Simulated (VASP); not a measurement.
# Core-hole spectrum of Ac2O3, part 3 of 3

Wanted: the near-edge structure of Ac2O3. The cell has space group P-3m1. The start is a cell from a database of measured crystal structures.

VASP 6.6.1, plane waves and PAW; the level of theory is named at each step.

So far. Step 3 (K edge, Wyckoff site O d, full hole): The smoothed xx curve reaches a tenth of its top at about 522 eV.

The database entry behind the starting cell is an old determination (1949), so it need not match the best structure at ambient conditions.

## 4. K edge, Wyckoff site O d, no hole

This step: supercell core-hole method, LDA, no hole; plane waves and PAW (O, Ac, O) (VASP 6.6.1).

With CLZ = 0 the final states feel no hole, which shows what the hole does. NBANDS covers the range above the edge.

Contents of INCAR:

```
SYSTEM = Ac2O3
PREC = Accurate
ENCUT = 400
EDIFF = 1E-06
NELM = 100
ISMEAR = 0
SIGMA = 0.05
LREAL = .FALSE.
ALGO = Normal
GGA = CA
NBANDS = 288
LASPH = .TRUE.
LWAVE = .FALSE.
LCHARG = .FALSE.
KPAR = 2
ICORELEVEL = 2
CLNT = 1
CLN = 1
CLL = 0
CLZ = 0
CH_LSPEC = .TRUE.
CH_NEDOS = 1500
CH_SIGMA = 0.5
```

Contents of POSCAR:

```
Ac2O3
1.0
    8.1600000000      0.0000000000      0.0000000000
   -4.0800000000      7.0667672948      0.0000000000
    0.0000000000      0.0000000000      6.3000000000
O Ac O
1 8 11
Direct
    0.3333333334      0.1666666666      0.3700000000
    0.3333333334      0.1666666666      0.7650000000
    0.3333333334      0.6666666666      0.7650000000
    0.8333333333      0.1666666666      0.7650000000
    0.8333333334      0.6666666666      0.7650000000
    0.1666666666      0.3333333334      0.2350000000
    0.1666666667      0.8333333334      0.2350000000
    0.6666666666      0.3333333334      0.2350000000
    0.6666666666      0.8333333334      0.2350000000
    0.3333333334      0.6666666666      0.3700000000
    0.8333333333      0.1666666666      0.3700000000
    0.8333333334      0.6666666666      0.3700000000
    0.1666666666      0.3333333334      0.6300000000
    0.1666666667      0.8333333334      0.6300000000
    0.6666666666      0.3333333334      0.6300000000
    0.6666666666      0.8333333334      0.6300000000
    0.0000000000      0.0000000000      0.0000000000
    0.0000000000      0.5000000000      0.0000000000
    0.5000000000      0.0000000000      0.0000000000
    0.5000000000      0.5000000000      0.0000000000
```

Contents of KPOINTS:

```
Automatic mesh
0
Gamma
3 3 3
0 0 0
```

Potentials, in the order of the species: O, Ac and O (PBE family, release 64).

Started as:

```sh
$ mpirun -np 8 vasp_std
```

Output:

```text
[banner, memory and clock lines left out]
running    8 mpi-ranks, on    1 nodes
 distrk:  each k-point on    4 cores,    2 groups
 distr:  one band on    1 cores,    4 groups

 POSCAR found type information on POSCAR O AcO
 POSCAR found :  3 types and      20 ions
 [... a notice as in an earlier step ...]

 [... a notice as in an earlier step ...]

 [... a notice as in an earlier step ...]

 LDA part: xc-table for (Slater(with rela. corr.)+CA(PZ))
 , standard interpolation
 POSCAR, INCAR and KPOINTS ok, starting setup
 FFT: planning ... GRIDC
 FFT: planning ... GRID_SOFT
 FFT: planning ... GRID
 WAVECAR not read
 entering main loop
       N       E                     dE             d eps       ncg     rms          rms(c)
DAV:   1     0.130170526003E+04    0.13017E+04   -0.42015E+04  4032   0.437E+02
DAV:   2    -0.291993760456E+02   -0.13309E+04   -0.11519E+04  4032   0.161E+02
DAV:   3    -0.183400342697E+03   -0.15420E+03   -0.14503E+03  4472   0.592E+01
DAV:   4    -0.197209087737E+03   -0.13809E+02   -0.13458E+02  5904   0.128E+01
DAV:   5    -0.197501964246E+03   -0.29288E+00   -0.29214E+00  5696   0.215E+00    0.523E+01
DAV:   6    -0.175863909257E+03    0.21638E+02   -0.21159E+01  5952   0.115E+01    0.458E+01
DAV:   7    -0.174470861627E+03    0.13930E+01   -0.44089E+00  4840   0.371E+00    0.254E+01
DAV:   8    -0.173930479078E+03    0.54038E+00   -0.15557E+00  4680   0.192E+00    0.332E+00
DAV:   9    -0.173914796221E+03    0.15683E-01   -0.46433E-02  5584   0.587E-01    0.702E-01
DAV:  10    -0.173914958916E+03   -0.16269E-03   -0.15239E-02  4672   0.169E-01    0.508E-01
DAV:  11    -0.173914822407E+03    0.13651E-03   -0.28242E-03  5240   0.116E-01    0.135E-01
DAV:  12    -0.173914708098E+03    0.11431E-03   -0.48154E-04  4848   0.488E-02    0.444E-02
DAV:  13    -0.173914706529E+03    0.15685E-05   -0.12281E-04  5184   0.178E-02    0.123E-02
DAV:  14    -0.173914714720E+03   -0.81910E-05   -0.15462E-05  4576   0.553E-03    0.100E-02
DAV:  15    -0.173914714846E+03   -0.12590E-06   -0.12067E-06  4080   0.227E-03
   1 F= -.17391471E+03 E0= -.17391471E+03  d E =-.158436E-31
 Starting Core_Hole_Spec
 Ending Core_Hole_Spec
```

Elapsed: 3 min, on 8 MPI ranks of AMD EPYC 7R43, shared host; peak memory 1.7 GiB.

OUTCAR, selected parts (step 4):

```text
 Found      7 irreducible k-points:

   NELECT =     160.0000    total number of electrons

 the core state eigenenergies are
   1-  1s   -499.2157
   2-  1s-107044.9159  2s -19746.0469  2p -16568.8675  3s  -4913.8459  3p  -4024.7167
       3d  -3216.7463  4s  -1210.8546  4p   -920.2214  4d   -615.2238  4f   -287.0727
       5s   -249.0350  5p   -161.4433  5d    -66.5705
   3-  1s-107044.9159  2s -19746.0469  2p -16568.8675  3s  -4913.8459  3p  -4024.7167
       3d  -3216.7463  4s  -1210.8546  4p   -920.2214  4d   -615.2238  4f   -287.0727
       5s   -249.0350  5p   -161.4433  5d    -66.5705
   4-  1s-107044.9159  2s -19746.0469  2p -16568.8675  3s  -4913.8459  3p  -4024.7167
       3d  -3216.7463  4s  -1210.8546  4p   -920.2214  4d   -615.2238  4f   -287.0727
       5s   -249.0350  5p   -161.4433  5d    -66.5705
   5-  1s-107044.9159  2s -19746.0469  2p -16568.8675  3s  -4913.8459  3p  -4024.7167
       3d  -3216.7463  4s  -1210.8546  4p   -920.2214  4d   -615.2238  4f   -287.0727
       5s   -249.0350  5p   -161.4433  5d    -66.5705
   6-  1s-107044.9159  2s -19746.0469  2p -16568.8675  3s  -4913.8459  3p  -4024.7167
       3d  -3216.7463  4s  -1210.8546  4p   -920.2214  4d   -615.2238  4f   -287.0727
       5s   -249.0350  5p   -161.4433  5d    -66.5705
   7-  1s-107044.9159  2s -19746.0469  2p -16568.8675  3s  -4913.8459  3p  -4024.7167
       3d  -3216.7463  4s  -1210.8546  4p   -920.2214  4d   -615.2238  4f   -287.0727
       5s   -249.0350  5p   -161.4433  5d    -66.5705
   8-  1s-107044.9159  2s -19746.0469  2p -16568.8675  3s  -4913.8459  3p  -4024.7167
       3d  -3216.7463  4s  -1210.8546  4p   -920.2214  4d   -615.2238  4f   -287.0727
       5s   -249.0350  5p   -161.4433  5d    -66.5705
   9-  1s-107044.9159  2s -19746.0469  2p -16568.8675  3s  -4913.8459  3p  -4024.7167
       3d  -3216.7463  4s  -1210.8546  4p   -920.2214  4d   -615.2238  4f   -287.0727
       5s   -249.0350  5p   -161.4433  5d    -66.5705
  10-  1s   -499.2157
  11-  1s   -499.2157
  12-  1s   -499.2157
  13-  1s   -499.2157
  14-  1s   -499.2157
  15-  1s   -499.2157
  16-  1s   -499.2158
  17-  1s   -499.5658
  18-  1s   -499.5656
  19-  1s   -499.5658
  20-  1s   -499.5658

 E-fermi :   5.0235

 k-point     1 :       0.0000    0.0000    0.0000
  band No.  band energies     occupation
    ...
     76       4.1402      2.00000
     77       4.1891      2.00000
     78       4.1891      2.00000
     79       4.1891      2.00000
     80       4.2555      2.00000
     81       7.8651      0.00000
     82       7.8651      0.00000
     83       7.8651      0.00000
     84       8.0231      0.00000
     85       9.0428      0.00000
    ...

 k-point     2 :       0.3333   -0.0000    0.0000
  band No.  band energies     occupation
    ...
     76       4.0406      2.00000
     77       4.0916      2.00000
     78       4.1390      2.00000
     79       4.3511      2.00000
     80       4.3511      2.00000
     81       8.1297      0.00000
     82       8.1967      0.00000
     83       8.1967      0.00000
     84       8.7141      0.00000
     85       8.9645      0.00000
    ...

  Total      -22.4503295    -22.4503295    -24.8675904      0.0000000     -0.0000000      0.0000000
  in kB      -99.0106253    -99.0106253   -109.6712488      0.0000000     -0.0000000      0.0000000
  external PRESSURE =    -102.5641665 kB  Pullay stress =       0.0000000 kB

 POSITION                                       TOTAL-FORCE (eV/Angst)
 -----------------------------------------------------------------------------------
      2.04000      1.17779      2.33100         0.000000     -0.000000     -0.910436
      2.04000      1.17779      4.81950         0.000000     -0.000000     -1.797744
      0.00000      4.71118      4.81950         0.000005      0.000003     -1.797744
      6.12000      1.17779      4.81950         0.000000     -0.000006     -1.797744
      4.08000      4.71118      4.81950        -0.000005      0.000003     -1.797744
     -0.00000      2.35559      1.48050         0.000003     -0.000002      1.797742
     -2.04000      5.88897      1.48050         0.000000      0.000004      1.797742
      4.08000      2.35559      1.48050        -0.000003     -0.000002      1.797742
      2.04000      5.88897      1.48050        -0.000000      0.000000      1.797749
      0.00000      4.71118      2.33100         0.000005      0.000003     -0.910439
      6.12000      1.17779      2.33100        -0.000000     -0.000005     -0.910439
      4.08000      4.71118      2.33100        -0.000005      0.000003     -0.910439
     -0.00000      2.35559      3.96900         0.000002     -0.000001      0.910439
     -2.04000      5.88897      3.96900         0.000000      0.000002      0.910439
      4.08000      2.35559      3.96900        -0.000002     -0.000001      0.910439
      2.04000      5.88897      3.96900         0.000000     -0.000000      0.910437
      0.00000      0.00000      0.00000        -0.000001     -0.000001      0.000000
     -2.04000      3.53338      0.00000         0.000000     -0.000000     -0.000001
      4.08000      0.00000      0.00000         0.000001     -0.000001      0.000000
      2.04000      3.53338      0.00000        -0.000000      0.000002      0.000000
 -----------------------------------------------------------------------------------
    total drift:                                0.000013     -0.000008      0.000012

  FREE ENERGIE OF THE ION-ELECTRON SYSTEM (eV)
  ---------------------------------------------------
  free  energy   TOTEN  =      -173.9147148461 eV

  energy  without entropy=     -173.9147148461  energy(sigma->0) =     -173.91471485

[... 9 parts as in an earlier step ...]

[... 4 further parts left out ...]
```

This step gave:

```
free energy (TOTEN) : -173.9147 eV
Fermi energy        : 5.024 eV
pressure            : -10.26 GPa
```

The imaginary dielectric function times 10^5 has structure finer than the step of the table below, so its rows give means over 2 eV, whole bins alone (the curve runs from 519 to 564 eV). Peaks (eV: height): xx 530.2: 25.4, 541.7: 7.63; zz 523.7: 12.1, 528.1: 10.4, 530.3: 20.7, 537.8: 6.48, 542.9: 6.21, 548.6: 6.15.

Smoothed further by a Gaussian, to a width of roughly 1 to 1.2 eV in all; heights scale with one over the cell volume; the energy axis is the program's own, and the fall at its high end is where NBANDS ends. Imaginary dielectric function times 10^5 against photon energy; means over each step:

| photon energy (eV) | xx | zz |
| --- | --- | --- |
| 520 | 2.3e-4 | 1.7e-4 |
| 522 | 1.05 | 1.61 |
| 524 | 6.34 | 10.6 |
| 526 | 5.20 | 5.95 |
| 528 | 10.4 | 8.37 |
| 530 | 19.6 | 15.0 |
| 532 | 5.89 | 8.21 |
| 534 | 3.85 | 5.84 |
| 536 | 5.10 | 5.19 |
| 538 | 3.90 | 5.43 |
| 540 | 5.45 | 3.30 |
| 542 | 6.75 | 4.89 |
| 544 | 3.41 | 4.84 |
| 546 | 2.79 | 2.25 |
| 548 | 3.10 | 5.11 |
| 550 | 1.11 | 2.10 |
| 552 | 0.00413 | 0.00201 |
| 554 | 0 | 0 |

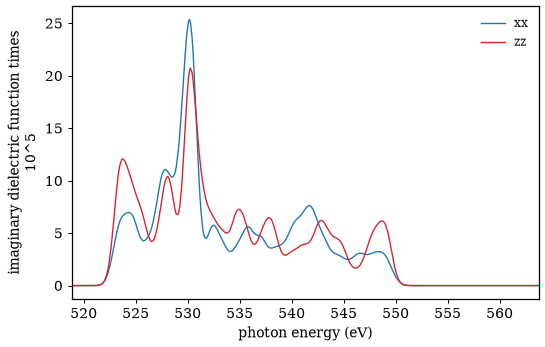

Imaginary dielectric function times 10^5, plotted against photon energy.

The smoothed xx curve reaches a tenth of its top at about 523 eV.

## 5. Summary

This step: supercell core-hole method, LDA; plane waves and PAW (VASP 6.6.1).

Derived from the runs above.

Core-hole runs:

| site | hole | cost (core minutes) |
| --- | --- | --- |
| O d | full hole | 23.2 |
| O d | no hole | 23.87 |

## 6. Results

| Property | Result |
| --- | --- |
| K edge of O d, full hole | xx reaches a tenth of its top at 522.39 eV on the program's axis; share within the next 5 eV of the next 20 eV: 28 % |
| K edge of O d, no hole | xx reaches a tenth of its top at 522.67 eV on the program's axis; share within the next 5 eV of the next 20 eV: 21 % |

In words: The O K edge, for light polarised along x, reaches a tenth of its top at 522.39 eV on the program's axis. That mark passes over any weaker pre-edge, and only dipole transitions enter. In the charged run (full hole) weight just under or at the onset may be a state bound to the hole or the highest filled band counted as a final state; this wasn't checked, so onset and share of that run are in doubt. Share of the first 20 eV of absorption that lies within 5 eV of the onset: 21 % with no hole and 28 % with full hole. The hole draws weight to the edge. One site of the element was run (Wyckoff letter d). With 20 atoms and a 3×3×3 mesh the peak shapes still carry the imprint of the mesh, and the holes are close enough to feel one another. The fall at the high end is where NBANDS ends. The other core electrons stay frozen, so neither the program's energy axis nor the change of TOTEN is an excitation energy; spectra are aligned at the onset when set beside measurement. The given cell is kept, although it stands at -10.2 GPa at LDA and ENCUT = 400 eV, which holds the mismatch of the given cell with this functional and any basis-set error. The atoms weren't relaxed and carry forces of up to 1.8 eV/Å at LDA in the cell without a hole, so the numbers belong to the given coordinates, and a relaxation would change them. So large a force or stress means that the entry has faulty coordinates, and the values can't be taken for those of the compound. Not tabulated here, as repeats of values shown or as unfit to read for their mesh, reference level or band range: gaps (K edge, supercell without a hole); pressures of a box with vacuum or a charge (K edge); core levels (K edge).

[Lines on the potential files, build, host, timing and source positions are cut from VASP's logs without a mark.]

[Logs are printed without paths, hosts, clocks, repeated set-up lines and the standing remarks that a program may print on its own settings, such as how far it seeks lower states.]

[Hosts, paths, dates, database ids (printed as entryN), source tags and the programs' standing remarks are cut or masked in the printed files.]
